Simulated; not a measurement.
Single-point calculation of CrAuS2 (part 1 of 2)

CrAuS2 (R-3m, 4 atoms in the cell), computed with DFT LDA+U+J, spin-orbit coupling, plane waves, PAW, U = 4 eV, J = 0.7 eV on Cr atom 2 d.

The structure derives from a Materials Project entry. It belongs to a series of runs on one base structure; here: spin-orbit coupling, direction held. Figures and captions count atoms from 1; the log counts them from 0 in places.

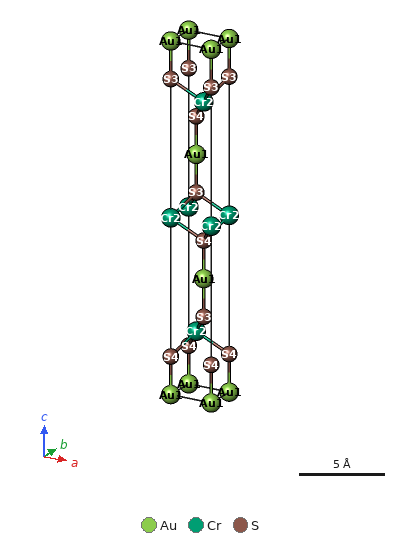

**Figure 1.** The structure as given in the input (ball-and-stick view of the cell 3 times as large as that of the calculation, set on its symmetry axes, seen slightly off an axis; atoms are numbered from 1 in the order of the input). An atom can appear more than once, as a periodic image. Near neighbours in the periodic cell (some may lie outside the picture): Au has 2 S at 2.30 Å; Cr has 6 S at 2.40 Å; S has 1 Au at 2.30 Å and 3 Cr at 2.40 Å.

Key numbers

| quantity | value |
| --- | --- |
| outcome | converged |
| space group (tolerance 0.01 Å) | R-3m (166) |
| electrons treated | 45 |
| free energy | −17962.9377 eV |
| Fermi energy | 9.976 eV |
| gap on the k-point mesh | 0.57 eV |
| net moment of the cell | 3.00 μB |
| integrated absolute moment | 3.42 μB |
| pressure | −4.87 GPa |
| largest force (length of the vector) | 0.080 eV/Å |
| hardware | 2 threads of Arm Neoverse N1, 16 GiB of memory available, shared host |
| wall time | 5.4 min (CPU time 11 min) |
| peak memory | 1.6 GiB |

Notes

Notes on the run: the SCF threshold is looser than advised for the printed stress.

The input
```yaml
crystal:
  lattice:
    - [1.77062114, 1.02226859, 7.10803421]
    - [-1.77062114, 1.02226859, 7.10803421]
    - [0.0, -2.04453718, 7.10803421]
  atoms:
    - { symbol: Au, position: [0.0, 0.0, 0.0] }
    - { symbol: Cr, position: [0.5, 0.5, 0.5], spin: 3.0, spin_axis: [0.57735, 0.57735, 0.57735] }
    - { symbol: S, position: [0.89231846, 0.89231846, 0.89231846] }
    - { symbol: S, position: [0.10768154, 0.10768154, 0.10768154] }
basis:
  ecutwfc: 420
  ecutrho_ratio: 4
kpoints:
  mp_grid: { grid: [6, 6, 6] }
hamiltonian:
  xc: lda
  hubbard:
    sites:
      - { site: 1, l: d, u: 4.0, j: 0.7, starting_ns: [{ occupation_matrix: s1 }] }
    occupation_matrices:
      s1:
        spinor_matrix:
          - [[0.76924, 0.0], [0.0, 0.0], [0.0, 0.0], [0.0, 0.0], [0.0, 0.0], [0.27424, -0.27424], [0.0, 0.0], [0.0, 0.0], [0.0, 0.0], [0.0, 0.0]]
          - [[0.0, 0.0], [0.25323, 0.0], [0.0, 0.0], [0.0, 0.0], [-0.34691, 0.0], [0.0, 0.0], [0.08537, -0.08537], [0.0, 0.0], [0.0, 0.0], [-0.12698, 0.12698]]
          - [[0.0, 0.0], [0.0, 0.0], [0.25323, 0.0], [-0.34691, 0.0], [0.0, 0.0], [0.0, 0.0], [0.0, 0.0], [0.08537, -0.08537], [-0.12698, 0.12698], [0.0, 0.0]]
          - [[0.0, 0.0], [0.0, 0.0], [-0.34691, 0.0], [0.53602, 0.0], [0.0, 0.0], [0.0, 0.0], [0.0, 0.0], [-0.12698, 0.12698], [0.18888, -0.18888], [0.0, 0.0]]
          - [[0.0, 0.0], [-0.34691, 0.0], [0.0, 0.0], [0.0, 0.0], [0.53602, 0.0], [0.0, 0.0], [-0.12698, 0.12698], [0.0, 0.0], [0.0, 0.0], [0.18888, -0.18888]]
          - [[0.27424, 0.27424], [0.0, 0.0], [0.0, 0.0], [0.0, 0.0], [0.0, 0.0], [0.22076, 0.0], [0.0, 0.0], [0.0, 0.0], [0.0, 0.0], [0.0, 0.0]]
          - [[0.0, 0.0], [0.08537, 0.08537], [0.0, 0.0], [0.0, 0.0], [-0.12698, -0.12698], [0.0, 0.0], [0.08249, 0.0], [0.0, 0.0], [0.0, 0.0], [-0.09295, 0.0]]
          - [[0.0, 0.0], [0.0, 0.0], [0.08537, 0.08537], [-0.12698, -0.12698], [0.0, 0.0], [0.0, 0.0], [0.0, 0.0], [0.08249, 0.0], [-0.09295, 0.0], [0.0, 0.0]]
          - [[0.0, 0.0], [0.0, 0.0], [-0.12698, -0.12698], [0.18888, 0.18888], [0.0, 0.0], [0.0, 0.0], [0.0, 0.0], [-0.09295, 0.0], [0.15827, 0.0], [0.0, 0.0]]
          - [[0.0, 0.0], [-0.12698, -0.12698], [0.0, 0.0], [0.0, 0.0], [0.18888, 0.18888], [0.0, 0.0], [-0.09295, 0.0], [0.0, 0.0], [0.0, 0.0], [0.15827, 0.0]]
    ns_hold: { iters: 8 }
scf:
  occupations: { method: gaussian, width: 0.05 }
  lower_state_search: "off"
  max_iter: 150
output:
  forces: true
  stress: true
  eigenvalues: true
  populations: true
  hubbard: { sites: [{ site: 1, l: d }] }
magnetization:
  noncollinear: true
  spin_orbit: true
  spin_locking: { lock_directions: true }
```

Command:
```bash
dft run input.yaml --threads 2 --pin off --max-ram 3072MiB --backend cpu --events-out ev --progress --plain --runs-dir out
```

What the program printed
```
Warning: output.stress: scf.convergence.dr2_threshold = 1e-7 eV (the SCF's general default) is looser than the 4e-10 eV advised for a printed stress (1e-10 eV for each atom of the cell: 4). What an SCF threshold leaves in a stress goes as its square root, and in the free energy as the threshold itself, and one threshold admits the most on a small cell: of the crystals measured, under no hybrid functional and no lock of the moments, on runs that ended without the residual-converged pass, on stresses that held no estimate of that error, the worst erred by over 100 MPa in a component at 1e-7 eV an atom and by under 5 at 1e-10. Set scf.convergence.dr2_threshold to 4e-10 eV or tighter. The threshold is an SCF's pass mark: one that does not reach it within its budget of iterations ends unconverged, or closes short of it on a stop that the run arms, and scf.convergence.dr2_threshold's page says what that costs each kind of run
Warning: output.stress: the lock of the moments that magnetization.spin_locking holds to the close lets an SCF meet its threshold on dr2 anywhere within the lock's freeze window, and the stress can move with the moments there: no threshold on dr2 bounds that. The window is the square root of the freeze energy over magnetization.spin_locking.lambda. Set magnetization.spin_locking.freeze_energy_tol to 1e-7 of magnetization.spin_locking.lambda or tighter (1e-7 eV at magnetization.spin_locking.lambda's default), and hold the SCF's own gates tight with it: the threshold on dr2 and, on a non-collinear run, whose gate on the magnetisation can be let go, scf.convergence.magnetization_residual_energy_tol, under 2e-7 eV over the cell's volume in cubic angstroms (a run under these bars is not thereby shown to hold its stress)
basis.fft_grid_basis auto: the FFT boxes are laid along the combinations [[1, 0, -1], [0, 1, -1], [0, 0, 1]] of the cell's own vectors, 3.541, 3.541 and 7.396 Å long. The dense box has 24×24×50 points. Along the cell's own vectors, as sized, it would have 50×50×50, 4.34 times as many. basis.fft_grid_basis: typed keeps the cell's own vectors: state it where this run's energies or levels are differenced outside the engine with another run's, or held beside a run that keeps those vectors.
Au: projections on atomic orbitals take those of the free atom [Kr 4d10 4f14] 5s2 5p6 5d10 6s1, of charge +0.00 (hamiltonian.pseudopotentials.projection_atoms); the dataset's partial waves leave at most 4.6e-6 of an orbital's norm unspanned inside its sphere
Cr: projections on atomic orbitals take those of the free atom [Ne] 3s2 3p6 3d5 4s1, of charge +0.00 (hamiltonian.pseudopotentials.projection_atoms); the dataset's partial waves leave at most 4.0e-10 of an orbital's norm unspanned inside its sphere
S: projections on atomic orbitals take those of the free atom [Ne] 3s2 3p4, of charge +0.00 (hamiltonian.pseudopotentials.projection_atoms); the dataset's partial waves leave at most 1.5e-11 of an orbital's norm unspanned inside its sphere
Engine: dft, aarch64-unknown-linux-gnu
Pseudopotentials: kind: paw_fr
Pseudopotential: Au, paw_fr, valence charge 19, recommended cutoff 420 eV (normal), Au.paw#standard-fr
Pseudopotential: Cr, paw_fr, valence charge 14, recommended cutoff 420 eV (normal), Cr.paw#standard-fr
Pseudopotential: S, paw_fr, valence charge 6, recommended cutoff 420 eV (normal), S.paw#standard-fr
Functional definition: SPW92
  exchange = slater_x
  correlation = pw_c
Crystal: 4 atoms, lattice volume = 77.195 Å³
Basis set: ecut = 420 eV, 1487 PW (Γ), FFT grids on a1−a3, a2−a3, a3
Bands: 54, of which v1, the nominal top of the filled ones, is band 45 counted from 1 (44 counted from 0)
Symmetry: 2 space group operations
Magnetic group: BNS 2.4 (UNI 4), of the structure as read, at distance tolerance 4.3e-5 Å
k-points: 112 of 216
Projection manifold: j_resolved (fully-relativistic pseudo-atomic orbitals)
Non-local potential: Au, projectors of the file, l = 0: 3, l = 1: 4, l = 2: 4, l = 3: 2
Non-local potential: Cr, projectors of the file, l = 0: 3, l = 1: 4, l = 2: 6, l = 3: 2
Non-local potential: S, projectors of the file, l = 0: 2, l = 1: 4, l = 2: 4
PAW form: soft (Blöchl's): semilocal exchange-correlation on the pseudo side does not see the compensation charge
PAW frozen core: Au, regenerated for the run's functional, and the local potential with it (the file was generated under x = pbe(κ = 0.804, μ = 0.2195149727645171), c = pbe(β = 0.06672455060314922))
PAW frozen core: Cr, regenerated for the run's functional, and the local potential with it (the file was generated under x = pbe(κ = 0.804, μ = 0.2195149727645171), c = pbe(β = 0.06672455060314922))
PAW frozen core: S, regenerated for the run's functional, and the local potential with it (the file was generated under x = pbe(κ = 0.804, μ = 0.2195149727645171), c = pbe(β = 0.06672455060314922))
PAW one-centre angular grid: Au, 590 points (default); XC on 64 Gauss nodes
PAW one-centre angular grid: Cr, 590 points (default); XC on 64 Gauss nodes
PAW one-centre angular grid: S, 110 points (default); XC on 64 Gauss nodes
Initial density: superposition of atomic densities (chi_scale 0.1, normalization cell, long waves kept (reshape's long-wave potential 0.30 eV rms))
Starting moments: Σ|m| = 3 μB on 1 of 4 sites
Initial wavefunctions: pseudopotential atomic-orbital guess
Functional: x = slater, c = lda
```
